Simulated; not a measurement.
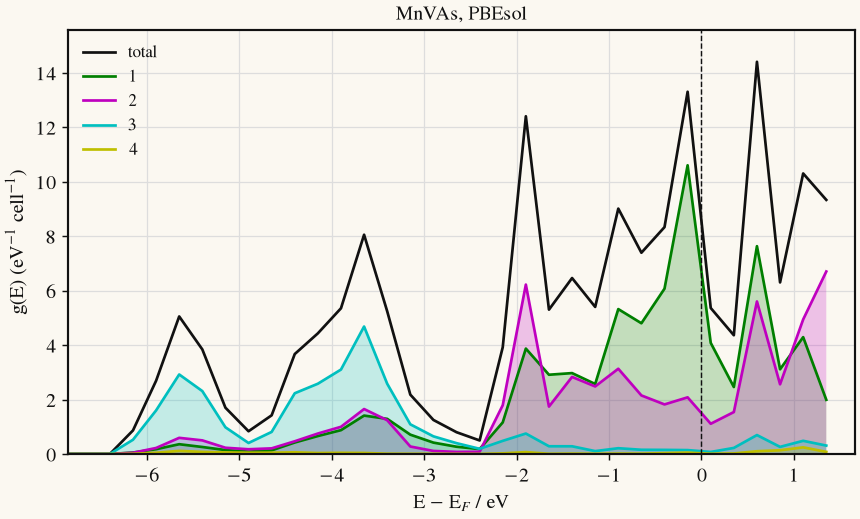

Density of states. Energies are counted from the Fermi level. The partial curves are projected on Löwdin-orthogonalised atomic shells.

Structure: MnVAs, space group P4/nmm, 6 atoms in the cell.

Method: DFT with PBEsol, PAW plane waves, no spin polarisation, 9×9×5 k mesh, 420 eV cutoff, Gaussian smearing of 0.039 eV.

Q: The numbered curves are projections. Which is which? The candidates: As 4p, As 4s, Mn 3d, V 3d.

A: 1 is Mn 3d; 2 is V 3d; 3 is As 4p; 4 is As 4s.

Q: What is the density of states at the Fermi level?

A: It is a metal. The density of states at the Fermi level isn't well fixed here: it changes fast, and within 0.3 eV it runs from 4.6 to 13 per eV and cell.

The run has no spin polarisation, so a magnetic state may lie lower. The atoms aren't at rest in this cell (largest force 1.6 eV/Å), so the relaxed material can differ. The cell is at −20 GPa in this functional.

Cost: the run behind this (6 atoms in its input) took 93 s (wall time) on one thread (processor not recorded). The program was a development build.
